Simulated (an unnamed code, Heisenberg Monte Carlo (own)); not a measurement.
**FeO (Wuestite): checking a spin model with pencil and paper**

Given the computed couplings of FeO (Wuestite), work out by hand what they imply, and check the program's own numbers.

Main program and level: unnamed code; PBE with U = 4.5 eV on Fe d; plane-wave spin-polarised DFT, collinear, PAW, exchange couplings from one run's states; PAW set soft_1.

The database entry behind the starting cell differs from later determinations by our own check (inexact against later determinations), so it need not match the best structure at ambient conditions.

### 1. The starting structure

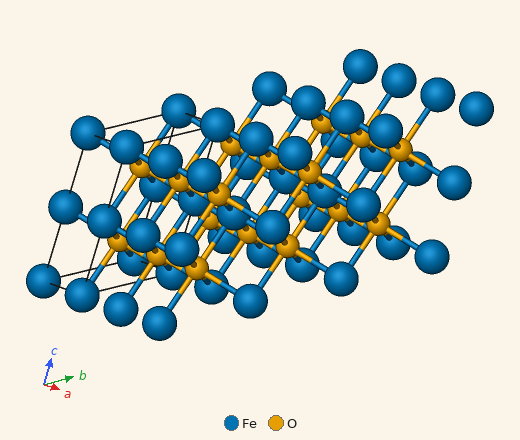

The cell as given, slightly off an axis (iron blue, oxygen orange). 3×3×1 cells are drawn. Bonds to atoms that aren't drawn are left out. Some periodic images of atoms are drawn too.

### 2. What the run gave

File input.yaml:

```yaml
crystal:
  lattice:
    - [0.0, 2.1554, 2.1554]
    - [2.1554, 0.0, 2.1554]
    - [4.3108, 4.3108, 0.0]
  atoms:
    - { symbol: Fe, position: [0.0, 0.0, 0.0], spin: 3.4 }
    - { symbol: Fe, position: [0.0, 0.0, 0.5], spin: -3.4 }
    - { symbol: O, position: [0.5, 0.5, 0.25] }
    - { symbol: O, position: [0.5, 0.5, 0.75] }
magnetization:
  spin_polarized: true
kpoints:
  mp_grid: { grid: [10, 10, 5] }
  band_path:
    path:
      - [0.0, 0.0, 0.0]
      - [0.0, 0.0, -0.5]
      - [0.3125, 0.625, 0.125]
      - [0.3125, 0.6875, 0.5]
      - [0.5, 0.5, 0.5]
      - [0.0, 0.0, 0.0]
      - [0.34375, 0.6875, 0.6875]
    npoints: 11
hamiltonian:
  xc: pbe
  hubbard:
    sites: [{ species: Fe, l: d, u_eff: 4.5, starting_ns: occupation_matrices }]
    projectors: ortho-atomic
  pseudopotentials: { kind: paw, paw: { folder: soft_1 } }
scf:
  occupations: { method: fermi_dirac, width: 0.05 }
  lower_state_search: "off"
output:
  write_bands: true
  eigenstates:
    nscf_kmesh: { grid: [14, 14, 7] }
    top_band: c44
    exchange_couplings: { magnetic: [{ species: Fe }] }
checkpoint:
  read: ground.run
```

Command:

```sh
> dft run input.yaml --threads 4 --pin off --max-ram 8192MiB --backend cpu --events-out ev --progress --plain --runs-dir out
```

Numbers of over 12 decimals in the logs are rounded to 6 here.

What it wrote:

```text
[...]
k-point 1 ↑: bands = [... 18 lower, 10.8503, 12.1187, 12.1261, 12.6231, 15.7421, 16.5956, 16.6691, 17.4638, ... 5 higher]
  k-point 2 ↑: bands = [... 18 lower, 10.6868, 12.3394, 12.5142, 12.6519, 16.4910, 16.6436, 17.1139, 17.3435, ... 5 higher]
  k-point 140 ↓: bands = [... 18 lower, 11.0900, 11.9347, 12.1572, 13.0315, 15.9655, 17.3380, 17.5808, 18.0442, ... 5 higher]
Occupation matrices written to <dir>
[key lines of the parts left out:]
SCF converged after 15 iterations
Magnetization: 0.0000 μB (22.0000 up, 22.0000 down)
Free energy (F): -10091.816704 eV
Fermi energy:    14.131662 eV
```

Wall time 27 min (4 threads of Intel Xeon Platinum 8488C (Sapphire Rapids), shared host); peak memory 2.3 GiB.

This run about the antiferromagnetic state, at constrained moments, gave the couplings below. The convention is E = −Σ J_ij e_i·e_j over ordered pairs of unit vectors, so every pair counts twice and J > 0 favours parallel moments. The Fe atoms that carry the moments see the same couplings, so one of them stands for all; s is +1 for neighbours whose moment is parallel in this state and −1 for opposed ones.

```
distance (Å)  neighbours z   s  J (meV)
        3.05             4  +1     1.21
        3.05             2  +1    -2.36
        3.05             4  -1    0.716
        3.05             2  -1    -2.59
        4.31             2  -1    -4.16
        4.31             4  -1    -4.73
```

Shells beyond 4.31 Å are left out: from this cut on the running sum stays, over the next shells, within 2.5 % of the sum out to 9.1 Å, so closeness to the program's value is partly built in; the exercise shows the formula.

### 3. The molecular field

Replace the neighbours of one spin by their thermal mean, ⟨e_j⟩ = s_j m ẑ. Since each pair enters the energy twice, the spin feels E = −h e_z with h = 2 J₀ m and J₀ = Σ z s J. A classical unit vector in this field has m = L(h/k_BT), and the Langevin function starts as L(x) ≈ x/3. A solution with m ≠ 0 first appears where 2 J₀/(3 k_BT) = 1.

| distance (Å) | z × s × J | term (meV) | running J₀ (meV) | 2 J₀/3k_B (K) |
| --- | --- | --- | --- | --- |
| 3.05 | 4 × (+1) × (1.21) | 4.84 | 4.84 | 37.4 |
| 3.05 | 2 × (+1) × (-2.36) | -4.72 | 0.120 | 0.928 |
| 3.05 | 4 × (-1) × (0.716) | -2.86 | -2.74 | -21.2 |
| 3.05 | 2 × (-1) × (-2.59) | 5.18 | 2.44 | 18.8 |
| 4.31 | 2 × (-1) × (-4.16) | 8.32 | 10.8 | 83.2 |
| 4.31 | 4 × (-1) × (-4.73) | 18.9 | 29.7 | 230 |

With k_B = 0.08617 meV/K: T = 2 × 29.68 / (3 × 0.08617) = 230 K. The program, summing all shells, gives 226 K.

### 4. Energies of other orders

The energy of a collinear order is −Σ z s J a spin, with the signs s of that order. Summed by program over every pair out to 9.1 Å, against the free energies of self-consistent runs at a smearing of 0.05 eV (meV a magnetic atom, above «antiferro q=(0,0,1/2) +−»; q in fractions of the reciprocal vectors of the smallest cell; some runs did not keep their typed orbital occupations):

| typed order | from the couplings | self-consistent | largest moment (μB) |
| --- | --- | --- | --- |
| antiferro q=(0,1/2,1/2) +− | 46.7 | 53.0 | 3.47 |
| ferro + | 60.5 | 57.9 | 3.49 |

### 5. What came out

| Property | Result |
| --- | --- |
| J₀ from the table | 29.7 meV |
| mean-field temperature by hand | 230 K |
| mean-field temperature of the program | 226 K |

What this shows: The table gives J₀ = 29.7 meV and a mean-field temperature of 230 K, 1.4 % from the program's value. Summed by distance, the neighbours at 4.31 Å support the order most, with 27.2 meV. The negative terms, 2 of 6, work against the order and lower J₀ by 7.58 meV together. The couplings miss the energies of the other orders by up to 12 %; leaving out the last 1 Å of pairs moves the sums by up to 0.0928 meV. Fluctuations lower the estimate: 171 K by Tyablikov, 165 K by Monte Carlo (own code), smoothed heat-capacity peak and 181 K by its susceptibility peak, against 226 K in mean field.

To bear in mind: This exercise is set only for crystals whose listed pairs give the program's mean-field value within 4 %, so that agreement is no test of the method. Temperatures are for classical spins of fixed length. The cell is a database entry; whether it is the phase that this substance takes at low temperature was not checked, so the results belong to this structure alone. The program's own search for lower states was off in the run that this rests on.

[Logs and program files are shortened in this print: banners, set-up blocks, solver, clock and traceback lines can be left out without a mark of their own.]

[Logs are printed without paths, hosts, clocks, repeated set-up lines and the standing remarks that a program may print on its own settings, such as how far it seeks lower states.]

[Hosts, paths, dates, database ids (printed as entryN), source tags and the programs' standing remarks are cut or masked in the printed files.]

[Where a cell is said to come from a database of computed structures, the database is the Materials Project.]
